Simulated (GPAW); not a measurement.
## Na2S (Fm-3m): the S K absorption edge

Aim: the near-edge shape at the S K edge of Na2S (Fm-3m), and what the core hole does to it.

Calculated with GPAW 26.7.0; X-ray absorption from dipole matrix elements to empty bands, plane-wave PAW PBE.

The database entry behind the starting cell differs from later determinations by our own check (about 0.15 % long), so it need not match the best structure at ambient conditions.

### Step 1. Set-up

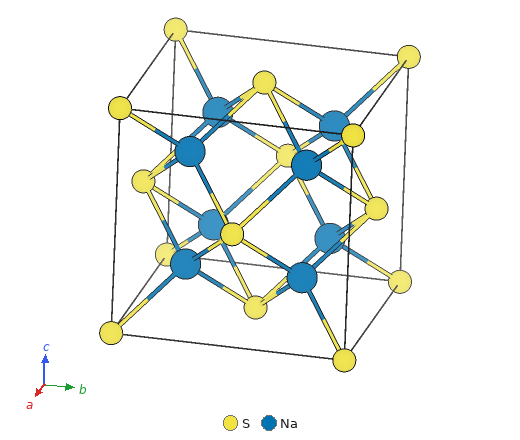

The starting structure, seen slightly off an axis (sulfur yellow, sodium blue). This picture shows the conventional cell, with its axes. Some periodic images of atoms are drawn too.

As a file:

```cif
data_structure
_symmetry_space_group_name_H-M 'P 1'
_symmetry_Int_Tables_number 1
_cell_length_a 4.6294
_cell_length_b 4.6294
_cell_length_c 4.6294
_cell_angle_alpha 60.000
_cell_angle_beta 60.000
_cell_angle_gamma 60.000
_cell_volume 70.16
loop_
_atom_site_label
_atom_site_type_symbol
_atom_site_fract_x
_atom_site_fract_y
_atom_site_fract_z
_atom_site_occupancy
S1 S 0.00000 0.00000 0.00000 1
Na2 Na 0.75000 0.75000 0.75000 1
Na3 Na 0.25000 0.25000 0.25000 1
```

### Step 2. The field without a hole

The ground state comes first: it tells whether the system has a gap, which decides how the excited electron is treated.

Input file scf.py:

```python
import numpy as np
from ase import Atoms
from ase.parallel import parprint, paropen
from gpaw import GPAW, PW, FermiDirac, Mixer, MixerDif, setup_paths
from gpaw.test import gen
setup_paths.insert(0, '.')
gen('S', name='nch1s', xcname='PBE', corehole=(1, 0, 0), write_xml=True)
from gpaw.mpi import world
world.barrier()

atoms = Atoms('SNa2',
    cell=[[0, 3.2735, 3.2735],
     [3.2735, 0, 3.2735],
     [3.2735, 3.2735, 0]],
    scaled_positions=[[0, 0, 0],
     [0.75, 0.75, 0.75],
     [0.25, 0.25, 0.25]],
    pbc=True)
atoms.calc = calc = GPAW(legacy_gpaw=True, mode=PW(500, force_complex_dtype=True), xc='PBE', setups={0: 'nch1s'},
    kpts={'size': (7, 7, 7), 'gamma': True}, occupations=FermiDirac(0.05),
    charge=0, mixer=Mixer(0.1, 5, 50), maxiter=150,
    convergence={'density': 0.0001, 'eigenstates': 1e-6}, txt='scf.txt')
energy = atoms.get_potential_energy() + calc.get_reference_energy()
ef = calc.get_fermi_level()
out = dict(energy=energy, fermi=ef, forces=atoms.get_forces().tolist())
parprint(f'all-electron energy {energy:.4f} eV, Fermi level {ef:.4f} eV')
ev = np.array([[calc.get_eigenvalues(k, s) for k in range(len(calc.get_ibz_k_points()))] for s in range(calc.get_number_of_spins())])
out['homo'], out['lumo'], out['counts'] = ev[ev < ef].max(), ev[ev > ef].min(), sorted(set((ev < ef).sum((0, 2)).tolist()))
out['filled'] = (ev[:, 0] < ef).sum(1).tolist()
import json
with paropen('out.json', 'w') as f:
    json.dump(out, f)
```

Command:

```
$ OMP_NUM_THREADS=1 mpirun -n 4 gpaw python scf.py
```

Numbers of over 12 decimals in the logs are rounded to 6 here.

Output:

```text
Input parameters:
  convergence: {density: 0.0001,
                eigenstates: 1e-06}
  kpts: {gamma: True,
         size: (7, 7, 7)}
  maxiter: 150
  mixer: {backend: pulay,
          beta: 0.1,
          method: separate,
          nmaxold: 5,
          weight: 50}
  mode: {ecut: 500.0,
         force_complex_dtype: True,
         name: pw}
  occupations: {fixmagmom: False,
                name: fermi-dirac,
                width: 0.05}
  setups: {0: nch1s}
  xc: PBE

Initialize ...

[... PAW data sets ...]

Reference energy: -19694.841194  # eV

Spin-paired calculation

[... convergence settings ...]
Symmetries present (total): 48
  [... symmetry matrices ...]

343 k-points: 7 x 7 x 7 Monkhorst-Pack grid
20 k-points in the irreducible part of the Brillouin zone
       k-points in crystal coordinates                weights
   0:     0.00000000    0.00000000    0.00000000          1/343
   1:     0.14285714    0.14285714    0.00000000          6/343
   2:     0.14285714    0.14285714    0.14285714          8/343
   3:     0.28571429    0.14285714    0.14285714         12/343
   4:     0.28571429    0.28571429    0.00000000          6/343
   5:     0.28571429    0.28571429    0.14285714         24/343
   6:     0.28571429    0.28571429    0.28571429          8/343
   7:     0.42857143   -0.28571429   -0.28571429         12/343
   8:     0.42857143    0.28571429   -0.42857143         48/343
   9:     0.42857143    0.28571429   -0.28571429         24/343
          ...
  19:     0.42857143    0.42857143    0.42857143          8/343

Wave functions: Plane wave expansion
  Cutoff energy: 500.000 eV
  Number of coefficients (min, max): 1760, 1807
  Pulay-stress correction: 0.000000 eV/Ang^3 (de/decut=0.000000)
  Using FFTW library
  Wavefunction extrapolation:
    Improved wavefunction reuse through dual PAW basis

Occupation numbers: Fermi-Dirac:
  width: 0.0500  # eV

Eigensolver
   Davidson(niter=2)

Densities:
  Coarse grid: 24*24*24 grid
  Fine grid: 48*48*48 grid
  Total Charge: 0.000000

Density mixing:
  Method: separate
  Backend: pulay
  Linear mixing parameter: 0.1
  old densities: 5
  Width of damping distribution: 1.1
  Damping of long wavelength oscillations: 50

[... Hamiltonian set-up ...]
Number of atoms: 3
Number of atomic orbitals: 18
Number of bands in calculation: 16
Number of valence electrons: 20
Bands to converge: occupied

... initialized

Initializing position-dependent things.

Density initialized from atomic densities
Creating initial wave functions:
  16 bands from LCAO basis set

                      Na

            Na

       S

Atomic positions and initial magnetic moments

Positions:
   0 S      0.000000    0.000000    0.000000    ( 0.0000,  0.0000,  0.0000)
   1 Na     4.910250    4.910250    4.910250    ( 0.0000,  0.0000,  0.0000)
   2 Na     1.636750    1.636750    1.636750    ( 0.0000,  0.0000,  0.0000)

Unit cell:
           periodic     x           y           z      points  spacing
  1. axis:    yes    0.000000    3.273500    3.273500    24     0.1575
  2. axis:    yes    3.273500    0.000000    3.273500    24     0.1575
  3. axis:    yes    3.273500    3.273500    0.000000    24     0.1575

  Lengths:   4.629428   4.629428   4.629428
  Angles:   60.000000  60.000000  60.000000

Effective grid spacing dv^(1/3) = 0.1718

iter:   1   -10.400918
iter:   2   -10.218536   -1.88  -1.14
iter:   3    -9.981600   -2.03  -1.21
iter:   4    -9.985557   -2.96  -1.48
iter:   5    -9.991234c  -3.46  -1.84
iter:   6    -9.991205c  -4.58  -2.84
iter:   7    -9.991269c  -5.02  -2.92
iter:   8    -9.991271c  -6.03c -3.41
iter:   9    -9.991256c  -5.27  -3.27
iter:  10    -9.991256c  -6.88c -4.35c

Converged after 10 iterations.

Dipole moment: (-0.000000, -0.000000, -0.000000) |e|*Ang

Energy contributions relative to reference atoms: (reference = -19694.841194)

Kinetic:        +12.322759
Potential:      -11.431985
External:        +0.000000
XC:             -10.876443
Entropy (-ST):   -0.000000
Local:           -0.005586
SIC:             +0.000000
--------------------------
Free energy:     -9.991256
Extrapolated:    -9.991256

Showing only first 2 kpts
 Kpt  Band  Eigenvalues  Occupancy
  0     8      0.26720    2.00000
  0     9      0.26720    2.00000
  0    10      2.75622    0.00000
  0    11      7.99324    0.00000

  1     8      0.17345    2.00000
  1     9      0.17345    2.00000
  1    10      3.52679    0.00000
  1    11      7.55725    0.00000

Fermi level: 1.34054

Gap: 2.489 eV
Transition (v -> c):
  (s=0, k=0, n=9, [0.00, 0.00, 0.00]) -> (s=0, k=0, n=10, [0.00, 0.00, 0.00])
No difference between direct/indirect transitions

Forces in eV/Ang:
  0 S    -0.00000   -0.00000   -0.00000
  1 Na   -0.00000   -0.00000   -0.00000
  2 Na    0.00000    0.00000   -0.00000
Scalar-relativistic atomic PBE calculation for S (Sulfur, Z=16)
Core hole in 1s state (1s occupation: 2.0)
450 radial gridpoints.
|------------------------------------------------|
|------------------------------------------------|
[... the atom generator's iteration count ...]

Energy contributions:
-------------------------
Kinetic:     +400.475044
XC:           -25.464799
Potential:   -774.020431
-------------------------
Total:       -399.010186

state      eigenvalue         ekin         rmax
-----------------------------------------------
1s^2.0 :   -88.400017   122.217219        0.063
2s^2.0 :    -7.779192    18.562705        0.388
2p^6.0 :    -5.751522    17.633089        0.326
3s^2.0 :    -0.634076     2.729428        1.412
3p^4.0 :    -0.257545     1.914451        1.605
-----------------------------------------------
(units: Bohr and Hartree)

Generating PAW setup
Kinetic energy of the core from tauc = 388.453022
Cutoffs:
rc(s)=1.840
rc(p)=1.850
rc(d)=1.700
rc(vbar)=1.720
rc(comp)=1.430
rc(nct)=1.850

Kinetic energy of the core states: 387.358382
Charge: 0.0
Core electrons: 10.0
Valence electrons: 6.0
Pseudo-core charge: 0.058697
Shape function alpha=4.890
Pseudo-electron charge 6.443685
state    eigenvalue         norm
--------------------------------
3s(2) :    -0.634076     1.192540
*s    :     0.365924
3p(4) :    -0.257545     0.999977
*p    :     0.742455
*d    :     0.000000
--------------------------------

Diagonalizing with gridspacing h=0.050

state   all-electron     PAW
-------------------------------
3s:      -0.634076    -0.634693
3p:      -0.257545    -0.257957
*d:                    0.042231
*f:                    0.074234
-------------------------------
all-electron energy -19704.8325 eV, Fermi level 1.3405 eV
```

The job ended after 5.1 s (4 MPI ranks of Intel Xeon 6975P-C (Granite Rapids), shared host; peak memory 0.18 GiB; 19 s of CPU time).

The mesh shows a gap of 2.49 eV, so the hole is first treated in a charged cell, without the excited electron.

### Step 3. Spectrum without a core hole, S atom 1

Without a hole the spectrum is the empty density of states of the right symmetry on the absorber, weighted by matrix elements. It needs only the small cell and serves as the baseline. The data set with a hole of occupation 0 only carries the core orbital.

The absorber has 8 Na at 2.83 Å (cubic, site symmetry m-3m).

Input file xas.py:

```python
import numpy as np
from ase import Atoms
from ase.parallel import parprint, paropen
from gpaw import GPAW, PW, FermiDirac, Mixer, MixerDif, setup_paths
from gpaw.test import gen
setup_paths.insert(0, '.')
gen('S', name='nch1s', xcname='PBE', corehole=(1, 0, 0), write_xml=True)
from gpaw.mpi import world
world.barrier()

atoms = Atoms('SNa2',
    cell=[[0, 3.2735, 3.2735],
     [3.2735, 0, 3.2735],
     [3.2735, 3.2735, 0]],
    scaled_positions=[[0, 0, 0],
     [0.75, 0.75, 0.75],
     [0.25, 0.25, 0.25]],
    pbc=True)
atoms.calc = calc = GPAW(legacy_gpaw=True, mode=PW(500, force_complex_dtype=True), xc='PBE', setups={0: 'nch1s'},
    kpts={'size': (7, 7, 7), 'gamma': True}, occupations=FermiDirac(0.02),
    charge=0, mixer=Mixer(0.1, 5, 50), maxiter=150,
    convergence={'density': 0.0001, 'eigenstates': 1e-6}, txt='scf.txt')
energy = atoms.get_potential_energy() + calc.get_reference_energy()
ef = calc.get_fermi_level()
out = dict(energy=energy, fermi=ef, forces=atoms.get_forces().tolist())
parprint(f'all-electron energy {energy:.4f} eV, Fermi level {ef:.4f} eV')
ev = np.array([[calc.get_eigenvalues(k, s) for k in range(len(calc.get_ibz_k_points()))] for s in range(calc.get_number_of_spins())])
out['homo'], out['lumo'], out['counts'] = ev[ev < ef].max(), ev[ev > ef].min(), sorted(set((ev < ef).sum((0, 2)).tolist()))
out['filled'] = (ev[:, 0] < ef).sum(1).tolist()

from ase.units import Ha
from gpaw.xas import dipole_matrix_elements
nb = int(calc.get_number_of_electrons() / 2) + 45
top, nb = nb, nb + 8 + nb // 12
nscf = calc.fixed_density(kpts={'size': (6, 6, 6), 'gamma': True}, nbands=nb,
    convergence={'bands': top, 'eigenstates': 5e-3}, maxiter=60, txt='nscf.txt')
cell = atoms.cell.array
ops = [cell.T @ U.T @ np.linalg.inv(cell.T) for U in nscf.wfs.kd.symmetry.op_scc]
filled = [10]  # bands filled in the ground state, by spin
E = np.arange(-25, 34, 0.1)
fwhm = np.interp(E, [4, 25], [0.9, 3.5])
Y, X, zero, highest = 0, 0, 1e9, 1e9
for spin in range(nscf.get_number_of_spins()):
    wfs = nscf.wfs
    mine = wfs.bd.get_slice()  # this rank's bands
    A = dipole_matrix_elements(wfs.setups[0])
    eps = np.zeros((wfs.kd.nibzkpts, nb))
    d = np.zeros((3, A.shape[1], wfs.kd.nibzkpts, nb), complex)
    for kpt in wfs.kpt_u:
        if kpt.s == spin and 0 in kpt.P_ani:
            eps[kpt.k, mine] = kpt.eps_n * Ha
            d[:, :, kpt.k, mine] = (kpt.weight * wfs.nspins / 2) ** 0.5 * np.inner(A, kpt.P_ani[0])
    world.sum(eps)
    world.sum(d)
    T = np.einsum('amkn,bmkn->abkn', d, d.conj()).real
    T = sum(np.einsum('ai,ijkn,bj->abkn', R, T, R) for R in ops) / len(ops)
    empty = np.ones_like(eps, bool) & (np.arange(nb) >= filled[spin])
    zero, highest = min(zero, eps[empty].min()), min(highest, eps[:, top - 1].min())
    lines = [(eps, T, empty)] if spin == 0 else lines + [(eps, T, empty)]
for eps, T, empty in lines:
    f = np.einsum('aakn->akn', T).reshape(3, -1)
    x = eps.ravel() - zero
    w = np.interp(x, E, fwhm) / 2.35482
    g = np.exp(-0.5 * ((E[:, None] - x) / w) ** 2) / (w * (2 * np.pi) ** 0.5)
    Y = Y + (f * empty.ravel()) @ g.T
    X = X + (f * ~empty.ravel()) @ g.T
out.update(E=E.round(2).tolist(), xas=Y.tolist(), xes=X.tolist(), zero=zero, valid=highest - zero, nk=len(eps), nb=nb)
for i in range(0, len(E), 10):
    parprint(f'{E[i]:7.2f}', *(f'{v:10.3e}' for v in Y[:, i]))
import json
with paropen('out.json', 'w') as f:
    json.dump(out, f)
```

Command:

```
$ OMP_NUM_THREADS=1 mpirun -n 4 gpaw python xas.py
```

Output:

```text
Input parameters:
  convergence: {density: 0.0001,
                eigenstates: 1e-06}
  kpts: {gamma: True,
         size: (7, 7, 7)}
  maxiter: 150
  mixer: {backend: pulay,
          beta: 0.1,
          method: separate,
          nmaxold: 5,
          weight: 50}
  mode: {ecut: 500.0,
         force_complex_dtype: True,
         name: pw}
  occupations: {fixmagmom: False,
                name: fermi-dirac,
[...]
*p    :     0.742455
*d    :     0.000000
--------------------------------

Diagonalizing with gridspacing h=0.050

state   all-electron     PAW
-------------------------------
3s:      -0.634076    -0.634693
3p:      -0.257545    -0.257957
*d:                    0.042231
*f:                    0.074234
-------------------------------
all-electron energy -19704.8325 eV, Fermi level 0.6905 eV
[...]
32.00  2.619e-06  2.619e-06  2.619e-06
  33.00  2.586e-06  2.586e-06  2.586e-06
[key lines of the parts left out:]
Converged after 10 iterations.
Dipole moment: (0.000000, 0.000000, 0.000000) |e|*Ang
Free energy:     -9.991256
Fermi level: 0.69055
```

The job ended after 8.9 s (4 MPI ranks; peak memory 0.21 GiB).

The S K spectrum, S atom 1, no core hole (energy from the lowest empty level; intensity scaled to a mean of 1 over the first 20 eV):

| E (eV) | intensity |
| --- | --- |
| -2.0 | 0.00 |
| -0.5 | 0.00 |
| 1.0 | 0.18 |
| 2.5 | 0.96 |
| 4.0 | 1.25 |
| 5.5 | 1.56 |
| 7.0 | 0.78 |
| 8.5 | 0.57 |
| 10.0 | 0.98 |
| 11.5 | 1.68 |
| 13.0 | 0.87 |
| 14.5 | 1.22 |
| 16.0 | 1.08 |
| 17.5 | 1.02 |
| 19.0 | 1.09 |
| 20.5 | 0.94 |
| 22.0 | 0.78 |
| 23.5 | 0.54 |
| 25.0 | 0.39 |
| 26.5 | 0.45 |
| 28.0 | 0.65 |
| 29.5 | 0.85 |
| 31.0 | 0.89 |

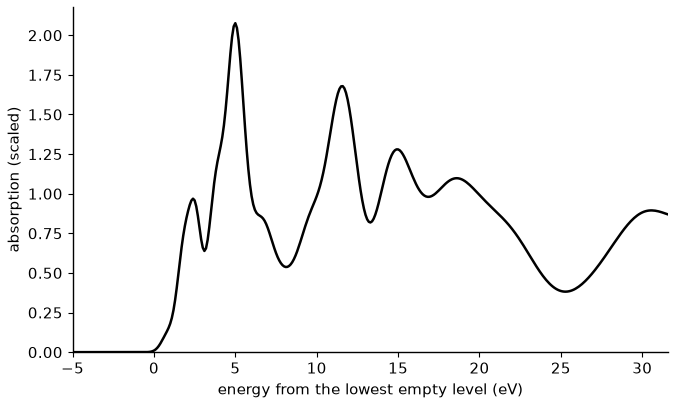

The S K edge, S atom 1, no core hole: main maxima at 5.0, 11.6 and 14.9 eV.

Main maxima below 24 eV (height): 2.4 eV (0.97), 5.0 eV (2.08), 11.6 eV (1.68), 14.9 eV (1.28) and 18.6 eV (1.10). A K edge sees empty p states on the absorber.

The same matrix elements for filled bands give the S K emission of S atom 1 (ground-state approximation; energy from the lowest empty level, largest value 1):

| E (eV) | emission |
| --- | --- |
| -24.0 | 0.00 |
| -22.5 | 0.00 |
| -21.0 | 0.00 |
| -19.5 | 0.00 |
| -18.0 | 0.00 |
| -16.5 | 0.00 |
| -15.0 | 0.00 |
| -13.5 | 0.00 |
| -12.0 | 0.00 |
| -10.5 | 0.00 |
| -9.0 | 0.00 |
| -7.5 | 0.00 |
| -6.0 | 0.00 |
| -4.5 | 0.08 |
| -3.0 | 0.97 |
| -1.5 | 0.01 |
| 0.0 | 0.00 |
| 1.5 | 0.00 |
| 3.0 | 0.00 |

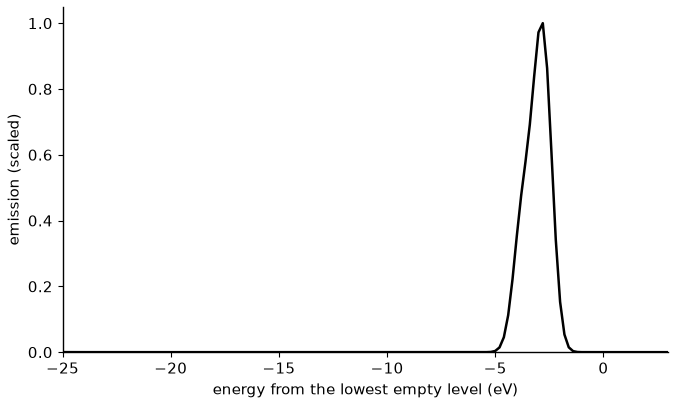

X-ray emission from the filled bands.

Emission maxima: -2.8 eV (1.00).

### Step 4. Supercell without a hole, the energy reference

The photon energy needs a difference of total energies, so the cell and mesh of the coming hole run are first run without a hole.

Changes to scf.py since step 2:

```diff
@@ -10,12 +10,21 @@
 
-atoms = Atoms('SNa2',
-    cell=[[0, 3.2735, 3.2735],
-     [3.2735, 0, 3.2735],
-     [3.2735, 3.2735, 0]],
+atoms = Atoms('S4Na8',
+    cell=[[0, 0, 6.547],
+     [6.547, 0, 0],
+     [0, 6.547, 0]],
     scaled_positions=[[0, 0, 0],
+     [0, 0.5, 0.5],
+     [0.5, 0.5, 0],
+     [0.5, 0, 0.5],
      [0.75, 0.75, 0.75],
-     [0.25, 0.25, 0.25]],
+     [0.75, 0.25, 0.25],
+     [0.25, 0.25, 0.75],
+     [0.25, 0.75, 0.25],
+     [0.25, 0.25, 0.25],
+     [0.25, 0.75, 0.75],
+     [0.75, 0.75, 0.25],
+     [0.75, 0.25, 0.75]],
     pbc=True)
 atoms.calc = calc = GPAW(legacy_gpaw=True, mode=PW(500, force_complex_dtype=True), xc='PBE', setups={0: 'nch1s'},
-    kpts={'size': (7, 7, 7), 'gamma': True}, occupations=FermiDirac(0.05),
+    kpts={'size': (3, 3, 3), 'gamma': True}, occupations=FermiDirac(0.02),
     charge=0, mixer=Mixer(0.1, 5, 50), maxiter=150,
```

Command:

```
$ OMP_NUM_THREADS=1 mpirun -n 4 gpaw python scf.py
```

Output:

```text
Input parameters:
  convergence: {density: 0.0001,
                eigenstates: 1e-06}
  kpts: {gamma: True,
         size: (3, 3, 3)}
  maxiter: 150
  mixer: {backend: pulay,
          beta: 0.1,
          method: separate,
          nmaxold: 5,
          weight: 50}
  mode: {ecut: 500.0,
         force_complex_dtype: True,
         name: pw}
  occupations: {fixmagmom: False,
                name: fermi-dirac,
[...]
--------------------------------
3s(2) :    -0.634076     1.192540
*s    :     0.365924
3p(4) :    -0.257545     0.999977
*p    :     0.742455
*d    :     0.000000
--------------------------------

Diagonalizing with gridspacing h=0.050

state   all-electron     PAW
-------------------------------
3s:      -0.634076    -0.634693
3p:      -0.257545    -0.257957
*d:                    0.042231
*f:                    0.074234
-------------------------------
all-electron energy -78819.3292 eV, Fermi level 0.7105 eV
[key lines of the parts left out:]
Converged after 11 iterations.
Dipole moment: (-0.000000, -0.000000, -0.000000) |e|*Ang
Free energy:    -39.965340
Fermi level: 0.71054
```

Wall time 9.9 s (4 MPI ranks); peak memory 0.28 GiB.

Reference energy: -78819.329 eV with the cores included.

(Continued in part 2 of 2.)

[Banner, clock and machine lines of the logs are left out without a mark of their own.]

[Logs are printed without paths, hosts, clocks, repeated set-up lines and the standing remarks that a program may print on its own settings, such as how far it seeks lower states.]

[Hosts, paths, dates, database ids (printed as entryN), source tags and the programs' standing remarks are cut or masked in the printed files.]

[Lists of maxima count a maximum above −3 eV only where it reaches 4 % of the highest in the window and stands out from its surroundings by 2 % of it (1.5 % where it reaches 55 %); shoulders and weaker maxima are passed over, and of the rest the first, up to two pre-edge ones and the few strongest are named.]
